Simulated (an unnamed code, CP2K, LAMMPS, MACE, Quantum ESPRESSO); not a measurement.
# How stiff is a relaxed frame of amorphous poly(vinyl fluoride) (as short chains C16F7H27) from 300 K (100 atoms)? Programs compared

How stiff is a relaxed frame of amorphous poly(vinyl fluoride) (as short chains C16F7H27) from 300 K (100 atoms) under an even change of volume, and do other programs and learned potentials give the same pressure and slope as plane waves?

The results are calculated values.

### Step 1. The cell

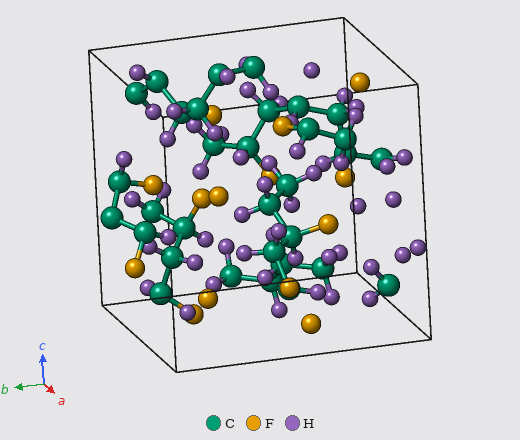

The cell (carbon teal, fluorine orange, hydrogen purple). Bonds to atoms that aren't drawn are left out. Some periodic images of atoms are drawn too.

The cell holds 100 atoms (32 C, 14 F and 54 H), with edges of 9.66, 9.66 and 9.66 Å. Recipe: 2 poly(vinyl fluoride) chains of 7 units with methyl end groups placed at random, at 1.3 g/cm³; overlaps pushed apart, then 20 ps at 800 K with MMFF94 bonds, angles, torsions, charges and radii (Halgren, J. Comput. Chem. 17, 490 (1996)) in harmonic and 12-6 forms. Snapshot after 30 ps at 300 K and fixed volume. Then the atoms were relaxed with MACE MPA-0 medium in the fixed cell. Then the atoms were relaxed with CP2K double zeta, PBE+D3(BJ).

Bonds by pair of elements; cutoffs follow the first minimum of g(r), held within bounds set by covalent radii, and pairs that aren't listed don't count as bonded:

| pair A-B | cutoff (Å) | bonds | mean length (Å) | spread (Å) | shortest (Å) | B about A | A about B |
| --- | --- | --- | --- | --- | --- | --- | --- |
| H-C | 1.34 | 54 | 1.10 | 0.002 | 1.09 | 1 | 1.69 |
| C-C | 1.85 | 30 | 1.52 | 0.006 | 1.52 | 1.88 | 1.88 |
| C-F | 1.62 | 14 | 1.44 | 0.008 | 1.43 | 0.438 | 1 |

### Step 2. The reference input

Quantum ESPRESSO 7.5: Kohn-Sham DFT, PBE+D3(BJ), PseudoDojo 0.4.1 standard norm-conserving pseudopotentials, plane waves. Its input, pw.in, for the unchanged cell:

```
&control
  calculation = 'scf'
  pseudo_dir = './pseudo'
  outdir = './tmp'
  disk_io = 'none'
  tprnfor = .true.
  tstress = .true.
/
&system
  ibrav = 0
  nat = 100
  ntyp = 3
  ecutwfc = 90
  ecutrho = 360
  nosym = .true.
  occupations = 'smearing'
  smearing = 'fd'
  degauss = 0.003675
  vdw_corr = 'dft-d3'
  dftd3_version = 4
  dftd3_threebody = .false.
/
&electrons
  conv_thr = 5.0e-07
  electron_maxstep = 100
  mixing_beta = 0.4
  mixing_mode = 'plain'
  diagonalization = 'david'
/
ATOMIC_SPECIES
C 12.011 C.upf
F 18.998 F.upf
H 1.008 H.upf
CELL_PARAMETERS angstrom
9.65568 0.00000 0.00000
0.00000 9.65568 0.00000
0.00000 0.00000 9.65568
ATOMIC_POSITIONS crystal
C 0.83240 0.36133 0.28277
C 0.81632 0.51600 0.31446
C 0.94985 0.59685 0.29376
F 0.05444 0.53923 0.38291
[... 94 atom lines left out ...]
H 0.66750 0.02707 0.46525
H 0.65948 0.92090 0.61465
K_POINTS gamma
```

```console
$ OMP_NUM_THREADS=1 mpirun -np 4 pw.x -in pw.in > output.txt
```

Elapsed: 81 s, on 4 MPI ranks of Arm Neoverse V2, shared host; peak memory 1.7 GiB.

It converged with an r.m.s. force component of 0.098 eV/Å and a pressure of -0.58 GPa.

### Step 3. Programs and settings

Every level solves the same cells as single points. CPU time is summed over a level's finished runs, on a host shared with the other runs, so it is rough; the force column is the median over cells of the r.m.s. difference of force components from the reference.

```
            level              basis or training data  k-points  runs finished  CPU time  peak memory (GiB)  force difference (meV/Å)
   QE, PBE+D3(BJ)              plane waves, 90/360 Ry         Γ         5 of 5    25 min                1.8                 reference
MACE MPA-0 medium  trained on PBE(+U) plane-wave data         -         5 of 5         -                  -                       105
```

The reference's own r.m.s. force component runs from 83 to 98 meV/Å over these cells.

### Step 4. Pressure against volume

The cell is scaled evenly, and at each volume CP2K double zeta, PBE+D3(BJ) relaxes the atoms again before the single points. The unchanged volume is 9.002 Å³ an atom. Pressures in GPa:

| level | -6 % | -3 % | 0 | +3 % | +6 % |
| --- | --- | --- | --- | --- | --- |
| QE, PBE+D3(BJ) | 0.14 | -0.04 | -0.58 | -0.62 | -0.85 |
| MACE MPA-0 medium | 3.55 | 3.05 | 2.23 | 1.92 | 1.49 |

Energy less that of the unchanged cell at the same level, in meV an atom:

| level | -6 % | -3 % | +3 % | +6 % |
| --- | --- | --- | --- | --- |
| QE, PBE+D3(BJ) | 2.18 | 0.67 | 0.11 | -0.25 |
| MACE MPA-0 medium | 10.16 | 4.54 | -3.69 | -6.43 |

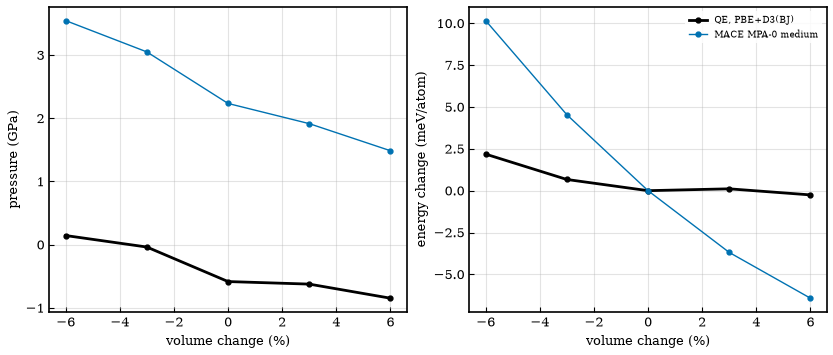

Pressure and energy against volume, by level.

### Step 5. Moduli

From the three volumes nearest the unchanged one: B from the slope of pressure against ln V and from the curvature of the energy, the pressure that the slope of the energy implies, and the volume change at which the printed pressure crosses zero (a dash if it doesn't within the range).

| level | B from pressures (GPa) | B from energies (GPa) | printed pressure (GPa) | pressure from energies (GPa) | zero pressure at (%) |
| --- | --- | --- | --- | --- | --- |
| QE, PBE+D3(BJ) | 9.8 | 15.4 | -0.58 | 0.17 | -3.6 |
| MACE MPA-0 medium | 19.0 | 16.8 | 2.23 | 2.44 | - |

As a check by hand on the reference: from -3 to +3 % the pressure falls by 0.59 GPa while ln V grows by 0.0600, a ratio of 9.8 GPa.

Gap between the highest filled and the lowest empty level on the runs' k-points, in eV:

| level | -6 % | -3 % | 0 | +3 % | +6 % |
| --- | --- | --- | --- | --- | --- |
| QE, PBE+D3(BJ) | 6.59 | 6.53 | 6.47 | 6.45 | 6.42 |

### Step 6. Findings

The plane-wave reference (PBE+D3(BJ)) gives a bulk modulus of 9.8 GPa from its pressures, at a volume where its pressure is -0.58 GPa; that pressure crosses zero at -3.6 %. Learned potentials: MACE MPA-0 medium 19.0 GPa (+93 %); its pressure lies +2.82 GPa from the reference's. Moduli from the energies run from 15 to 17 GPa and part from those from pressures by as much as +57 % (QE, PBE+D3(BJ)); they rest on small differences of energy, and for levels other than CP2K double zeta, PBE+D3(BJ) they hold the work of leftover forces.

The learned potentials carry no dispersion term, which the reference has. The reference's gap falls as the cell grows, from 6.59 eV at -6 % to 6.42 eV at +6 %.

**Limits.** The atoms follow CP2K double zeta, PBE+D3(BJ), not each level's own minimum, so these moduli only approach relaxed ones and hang on that choice. Three points at finite strain give rough moduli, at the given volume rather than at zero pressure. Pressures at a fixed plane-wave cutoff or in a small atom-centred basis hold some basis error. The reference samples only Γ, in a cell whose shortest periodic width is 10 Å. The reference isn't exact: its cutoffs and mesh weren't converged further here. Where levels are smeared, the DFT runs use Fermi–Dirac occupations at 580 K (0.05 eV), and energies are free energies.

[Logs are printed without paths, hosts, clocks, repeated set-up lines and the standing remarks that a program may print on its own settings, such as how far it seeks lower states.]

[Hosts, paths, dates, database ids (printed as entryN), source tags and the programs' standing remarks are cut or masked in the printed files.]

[The MMFF94 radii named for the starting cell were scaled by 0.96; in molecules described by MMFF94, hydrogen bound to N, O or S took a small fixed 12-6 site in their place.]
